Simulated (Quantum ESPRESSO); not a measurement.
Run report: C, relaxation of cell and atoms (part 1 of 3)

System: C (P6₃/mmc, 12 atoms in the cell).
Method: Kohn-Sham DFT of a periodic cell, vdW-DF, PseudoDojo 0.4.1 SR PBE standard, no spin polarisation (Quantum ESPRESSO 7.5).

The structure derives from an entry of the Crystallography Open Database.

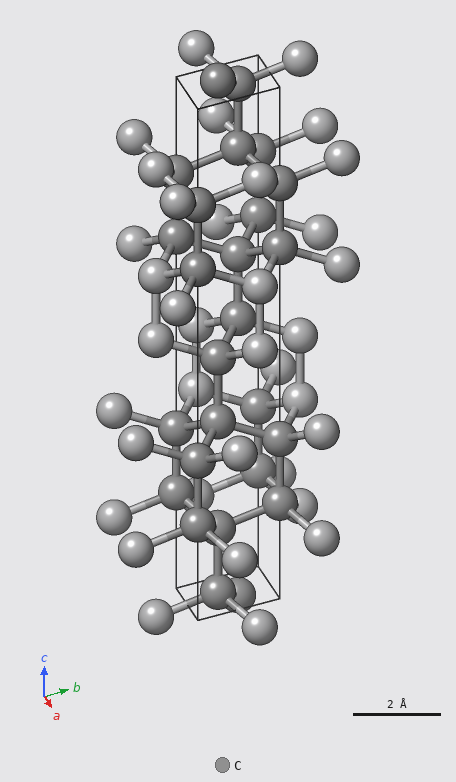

*The structure as given in the input (ball-and-stick view of the cell of the calculation, seen at an oblique angle; neighbours outside the cell are drawn fainter).*

Near neighbours in the crystal (not all of them lie inside the picture): C has 4 C at 1.54 Å.

### Results in brief

- outcome: converged
- space group (tolerance 0.01 Å): P6₃/mmc (194)
- electrons treated: 48
- free energy: −1979.9641 eV
- Fermi energy: 16.452 eV
- gap on the k-point mesh: 4.71 eV
- pressure: 0.08 GPa
- final volume: 69.93 Å³
- largest force (length of the vector) at the end: 0.004 eV/Å
- final cell: a = 2.539 Å, b = 2.539 Å, c = 12.522 Å, α = 90.00°, β = 90.00°, γ = 120.00°
- hardware: 1 thread of Arm Neoverse V1, 24 GiB of memory available, shared host
- wall time: 13 min
- peak memory: 0.23 GiB

The record of the run, not the program, notes: potentials made for another functional. Points of doubt noted for this run: potentials made for another functional.

### The input
```
&CONTROL
  calculation = 'vc-relax'
  prefix = 'pwscf'
  outdir = './tmp'
  pseudo_dir = './pseudo'
  tprnfor = .true.
  tstress = .true.
  disk_io = 'low'
  nstep = 40
  forc_conv_thr = 0.0004
  etot_conv_thr = 1d-05
/
&SYSTEM
  ibrav = 0
  nat = 12
  ntyp = 1
  ecutwfc = 82
  nbnd = 33
  input_dft = 'vdw-df'
  occupations = 'smearing'
  smearing = 'fd'
  degauss = 0.00367493
/
&ELECTRONS
  conv_thr = 2.4d-09
  electron_maxstep = 120
  mixing_beta = 0.5
/
&IONS
  ion_dynamics = 'bfgs'
/
&CELL
  cell_dynamics = 'bfgs'
  press = 0
  press_conv_thr = 0.3
/
ATOMIC_SPECIES
C     12.0110 C.upf
CELL_PARAMETERS bohr
   4.7660782589    0.0000000000    0.0000000000
  -2.3830391295    4.1275448487    0.0000000000
   0.0000000000    0.0000000000   23.3488890780
ATOMIC_POSITIONS bohr
C      2.3830391297    1.3758482828    8.2694760448
C     -0.0000000002    2.7516965659   19.9439205838
C      2.3830391297    1.3758482828    3.4049684943
C     -0.0000000002    2.7516965659   15.0794130333
C      2.3830391297    1.3758482828   11.1880871795
C     -0.0000000002    2.7516965659   22.8625317185
C      2.3830391297    1.3758482828    0.4863573595
C     -0.0000000002    2.7516965659   12.1608018985
C      0.0000000000    0.0000000000   18.9709723759
C      0.0000000000    0.0000000000    7.2965278369
C      0.0000000000    0.0000000000   16.0523612412
C      0.0000000000    0.0000000000    4.3779167021
K_POINTS automatic
10 10 3 0 0 0
```

Command:
```bash
OMP_NUM_THREADS=1 pw.x -in pw.in > pw.out
```

### What the program printed
```
This program is part of the open-source Quantum ESPRESSO suite
     for quantum simulation of materials; please cite
         "P. Giannozzi et al., J. Phys.:Condens. Matter 21 395502 (2009);
         "P. Giannozzi et al., J. Phys.:Condens. Matter 29 465901 (2017);
         "P. Giannozzi et al., J. Chem. Phys. 152 154105 (2020);
          URL
     in publications or presentations arising from this work. More details at

     IMPORTANT: XC functional enforced from input :
     Exchange-correlation= VDW-DF
                           (   1   4   4   0   1   0   0)
     Any further DFT definition will be discarded
     Please, verify this is what you really want

     Message from routine setup:
     using ibrav=0 with symmetry is DISCOURAGED, use correct ibrav instead

     G-vector sticks info
     --------------------
     sticks:   dense  smooth     PW     G-vecs:    dense   smooth      PW
     Sum         511     511    151                46197    46197    7447

     Using Slab Decomposition

     bravais-lattice index     =            0
     lattice parameter (alat)  =       4.7661  a.u.
     unit-cell volume          =     459.3241 (a.u.)^3
     number of atoms/cell      =           12
     number of atomic types    =            1
     number of electrons       =        48.00
     number of Kohn-Sham states=           33
     kinetic-energy cutoff     =      82.0000  Ry
     charge density cutoff     =     328.0000  Ry
     scf convergence threshold =      2.4E-09
     mixing beta               =       0.5000
     number of iterations used =            8  plain     mixing
     energy convergence thresh.=      1.0E-05
     force convergence thresh. =      4.0E-04
     press convergence thresh. =      3.0E-01
     Exchange-correlation= VDW-DF
                           (   1   4   4   0   1   0   0)
     nstep                     =           40

     celldm(1)=   4.766078  celldm(2)=   0.000000  celldm(3)=   0.000000
     celldm(4)=   0.000000  celldm(5)=   0.000000  celldm(6)=   0.000000

     crystal axes: (cart. coord. in units of alat)
               a(1) = (   1.000000   0.000000   0.000000 )
               a(2) = (  -0.500000   0.866025   0.000000 )
               a(3) = (   0.000000   0.000000   4.898973 )

     reciprocal axes: (cart. coord. in units 2 pi/alat)
               b(1) = (  1.000000  0.577350 -0.000000 )
               b(2) = (  0.000000  1.154701  0.000000 )
               b(3) = (  0.000000 -0.000000  0.204124 )

     PseudoPot. # 1 for C  read from file:
     C.upf
     Pseudo is Norm-conserving + core correction, Zval =  4.0
     Generated using ONCVPSP code by D. R. Hamann
     Using radial grid of 1248 points,  4 beta functions with:
                l(1) =   0
                l(2) =   0
                l(3) =   1
                l(4) =   1

     atomic species   valence    mass     pseudopotential
     C                 4.00    12.01100     C ( 1.00)

     24 Sym. Ops., with inversion, found (12 have fractional translation)

   Cartesian axes

     site n.     atom                  positions (alat units)
         1        C      tau(   1) = (   0.5000000   0.2886751   1.7350693  )
         2        C      tau(   2) = (  -0.0000000   0.5773503   4.1845558  )
         3        C      tau(   3) = (   0.5000000   0.2886751   0.7144172  )
         4        C      tau(   4) = (  -0.0000000   0.5773503   3.1639038  )
         5        C      tau(   5) = (   0.5000000   0.2886751   2.3474409  )
         6        C      tau(   6) = (  -0.0000000   0.5773503   4.7969275  )
         7        C      tau(   7) = (   0.5000000   0.2886751   0.1020456  )
         8        C      tau(   8) = (  -0.0000000   0.5773503   2.5515321  )
         9        C      tau(   9) = (   0.0000000   0.0000000   3.9804156  )
        10        C      tau(  10) = (   0.0000000   0.0000000   1.5309291  )
        11        C      tau(  11) = (   0.0000000   0.0000000   3.3680440  )
        12        C      tau(  12) = (   0.0000000   0.0000000   0.9185575  )

     number of k points=    28  Fermi-Dirac smearing, width (Ry)=  0.0037
                       cart. coord. in units 2pi/alat
        k(    1) = (   0.0000000   0.0000000   0.0000000), wk =   0.0066667
        k(    2) = (   0.0000000   0.0000000   0.0680415), wk =   0.0133333
        k(    3) = (   0.0000000   0.1154701   0.0000000), wk =   0.0400000
        k(    4) = (   0.0000000   0.1154701   0.0680415), wk =   0.0800000
        k(    5) = (   0.0000000   0.2309401   0.0000000), wk =   0.0400000
        k(    6) = (   0.0000000   0.2309401   0.0680415), wk =   0.0800000
        k(    7) = (   0.0000000   0.3464102   0.0000000), wk =   0.0400000
        k(    8) = (   0.0000000   0.3464102   0.0680415), wk =   0.0800000
        k(    9) = (   0.0000000   0.4618802   0.0000000), wk =   0.0400000
        k(   10) = (   0.0000000   0.4618802   0.0680415), wk =   0.0800000
        k(   11) = (   0.0000000  -0.5773503   0.0000000), wk =   0.0200000
        k(   12) = (   0.0000000  -0.5773503   0.0680415), wk =   0.0400000
        k(   13) = (   0.1000000   0.1732051   0.0000000), wk =   0.0400000
        k(   14) = (   0.1000000   0.1732051   0.0680415), wk =   0.0800000
        k(   15) = (   0.1000000   0.2886751   0.0000000), wk =   0.0800000
        k(   16) = (   0.1000000   0.2886751   0.0680415), wk =   0.1600000
        k(   17) = (   0.1000000   0.4041452   0.0000000), wk =   0.0800000
        k(   18) = (   0.1000000   0.4041452   0.0680415), wk =   0.1600000
        k(   19) = (   0.1000000   0.5196152   0.0000000), wk =   0.0800000
        k(   20) = (   0.1000000   0.5196152   0.0680415), wk =   0.1600000
        k(   21) = (   0.2000000   0.3464102   0.0000000), wk =   0.0400000
        k(   22) = (   0.2000000   0.3464102   0.0680415), wk =   0.0800000
        k(   23) = (   0.2000000   0.4618802   0.0000000), wk =   0.0800000
        k(   24) = (   0.2000000   0.4618802   0.0680415), wk =   0.1600000
        k(   25) = (   0.2000000   0.5773503   0.0000000), wk =   0.0400000
        k(   26) = (   0.2000000   0.5773503   0.0680415), wk =   0.0800000
        k(   27) = (   0.3000000   0.5196152   0.0000000), wk =   0.0400000
        k(   28) = (   0.3000000   0.5196152   0.0680415), wk =   0.0800000

     Dense  grid:    46197 G-vectors     FFT dimensions: (  27,  27, 144)

     Initial potential from superposition of free atoms

     starting charge      47.9995, renormalised to      48.0000

     %%%%%%%%%%%%%%%%%%%%%%%%%%%%%%%%%%%%%%%%%%%%%%%%%%%%%%%%%%%%%%%%%%%%%%%%
     %                                                                      %
     % You are using vdW-DF, which was implemented by the Thonhauser group. %
     % Please cite the following two papers that made this development      %
     % possible and the two reviews that describe the various versions:     %
     %                                                                      %
     %   T. Thonhauser et al., PRL 115, 136402 (2015).                      %
     %   T. Thonhauser et al., PRB 76, 125112 (2007).                       %
     %   K. Berland et al., Rep. Prog. Phys. 78, 066501 (2015).             %
     %   D.C. Langreth et al., J. Phys.: Condens. Matter 21, 084203 (2009). %
     %                                                                      %
     % If you are calculating stress with vdW-DF, please also cite:         %
     %                                                                      %
     %   R. Sabatini et al., J. Phys.: Condens. Matter 24, 424209 (2012).   %
     %                                                                      %
     %%%%%%%%%%%%%%%%%%%%%%%%%%%%%%%%%%%%%%%%%%%%%%%%%%%%%%%%%%%%%%%%%%%%%%%%

     %%%%%%%%%%%%%%%%%%%%%%%%%%%%%%%%%%%%%%%%%%%%%%%%%%%%%%%%%%%%%%%%%%%%%%%%
     %                                                                      %
     %  vdW-DF NEWS:                                                        %
     %                                                                      %
     %  * vdW-DF3 is now available. DOI: 10.1021/acs.jctc.0c00471           %
     %    use with input_dft = 'vdW-DF3-opt1' or 'vdW-DF3-opt2'             %
     %                                                                      %
     %  * Unscreened and range-separated hybrid vdW-DF-cx functionals       %
     %    DOI: 10.1063/1.4986522 and 10.1088/1361-648X/ac2ad2               %
     %    use with input_dft = 'vdW-DF-cx0'    and 'vdW-DF-ahcx'            %
     %  * Unscreened and range-separated hybrid vdW-DF2-b86r functionals    %
     %    DOI: 10.1063/1.4986522 and DOI: 10.1103/PhysRevX.12.041003        %
     %    use with input_dft = 'vdW-DF2-br0' and 'vdW-DF2-ahbr'             %
     %                                                                      %
     %%%%%%%%%%%%%%%%%%%%%%%%%%%%%%%%%%%%%%%%%%%%%%%%%%%%%%%%%%%%%%%%%%%%%%%%

     Starting wfcs are   48 randomized atomic wfcs

     Self-consistent Calculation

     iteration #  1     ecut=    82.00 Ry     beta= 0.50
     Davidson diagonalization with overlap
     ethr =  1.00E-02,  avg # of iterations =  2.8

     total energy              =    -145.52153948 Ry
     estimated scf accuracy    <       0.74438895 Ry

     iteration #  2     ecut=    82.00 Ry     beta= 0.50
     Davidson diagonalization with overlap
     ethr =  1.55E-03,  avg # of iterations =  1.2

     total energy              =    -145.50211917 Ry
     estimated scf accuracy    <       0.13036484 Ry

     iteration #  3     ecut=    82.00 Ry     beta= 0.50
     Davidson diagonalization with overlap
     ethr =  2.72E-04,  avg # of iterations =  4.9

     total energy              =    -145.51769588 Ry
     estimated scf accuracy    <       0.00170036 Ry

     iteration #  4     ecut=    82.00 Ry     beta= 0.50
     Davidson diagonalization with overlap
     c_bands:  1 eigenvalues not converged
     c_bands:  1 eigenvalues not converged
     c_bands:  1 eigenvalues not converged
     c_bands:  1 eigenvalues not converged
     c_bands:  1 eigenvalues not converged
     c_bands:  1 eigenvalues not converged
     c_bands:  1 eigenvalues not converged
     c_bands:  1 eigenvalues not converged
     c_bands:  1 eigenvalues not converged
     c_bands:  1 eigenvalues not converged
     c_bands:  1 eigenvalues not converged
     ethr =  3.54E-06,  avg # of iterations = 15.1

     total energy              =    -145.51817572 Ry
     estimated scf accuracy    <       0.00087940 Ry

     iteration #  5     ecut=    82.00 Ry     beta= 0.50
     Davidson diagonalization with overlap
     c_bands:  1 eigenvalues not converged
     c_bands:  1 eigenvalues not converged
     ethr =  1.83E-06,  avg # of iterations =  5.0

     total energy              =    -145.51817882 Ry
     estimated scf accuracy    <       0.00009245 Ry

     iteration #  6     ecut=    82.00 Ry     beta= 0.50
     Davidson diagonalization with overlap
     c_bands:  1 eigenvalues not converged
     ethr =  1.93E-07,  avg # of iterations =  2.7

     total energy              =    -145.51819426 Ry
     estimated scf accuracy    <       0.00000047 Ry

     iteration #  7     ecut=    82.00 Ry     beta= 0.50
     Davidson diagonalization with overlap
     ethr =  9.81E-10,  avg # of iterations =  5.2

     total energy              =    -145.51819477 Ry
     estimated scf accuracy    <       0.00000037 Ry

     iteration #  8     ecut=    82.00 Ry     beta= 0.50
     Davidson diagonalization with overlap
     ethr =  7.67E-10,  avg # of iterations =  2.0

     total energy              =    -145.51819482 Ry
     estimated scf accuracy    <       0.00000009 Ry

     iteration #  9     ecut=    82.00 Ry     beta= 0.50
     Davidson diagonalization with overlap
     ethr =  1.81E-10,  avg # of iterations =  1.8

     total energy              =    -145.51819483 Ry
     estimated scf accuracy    <          2.9E-09 Ry

     iteration # 10     ecut=    82.00 Ry     beta= 0.50
     Davidson diagonalization with overlap
     ethr =  6.11E-12,  avg # of iterations =  2.9

     End of self-consistent calculation

          k = 0.0000 0.0000 0.0000 (  5707 PWs)   bands (ev):

    -8.0279  -7.2877  -7.2435  -5.0421  -5.0198  -2.3090   0.0798   4.0194
     4.0604   9.5598   9.6338  10.4252  10.4252  10.8756  10.8756  11.0251
    11.0251  12.2506  12.2506  12.3886  12.3886  13.2137  13.3598  13.3598
    18.8091  18.8091  19.1663  19.8783  19.8783  20.3681  20.3681  20.4917
    21.0190

          k = 0.0000 0.0000 0.0680 (  5719 PWs)   bands (ev):

    -7.9430  -7.6887  -6.6772  -5.9293  -4.0066  -2.9417   0.8527   2.3341
     5.8621   7.7387  10.4837  10.4837  10.6557  10.6557  11.3157  11.3440
    11.3440  11.8040  11.8040  12.6623  12.8229  12.8229  13.2087  13.2087
    18.9915  18.9915  19.4539  19.4539  19.4717  20.0873  20.7876  20.7877
    21.2563

          k = 0.0000 0.1155 0.0000 (  5720 PWs)   bands (ev):

    -7.7840  -7.0459  -7.0010  -4.8075  -4.7843  -2.0920   0.3008   4.1876
     4.2299   9.2516   9.4927   9.5872   9.8157   9.9110   9.9142  10.4271
    10.5321  11.2162  11.3981  11.8897  11.9800  12.3887  12.8514  12.9972
    18.9086  19.3495  19.4892  19.8032  20.2348  20.4994  20.8872  21.0893
    21.4124

          k = 0.0000 0.1155 0.0680 (  5709 PWs)   bands (ev):
```
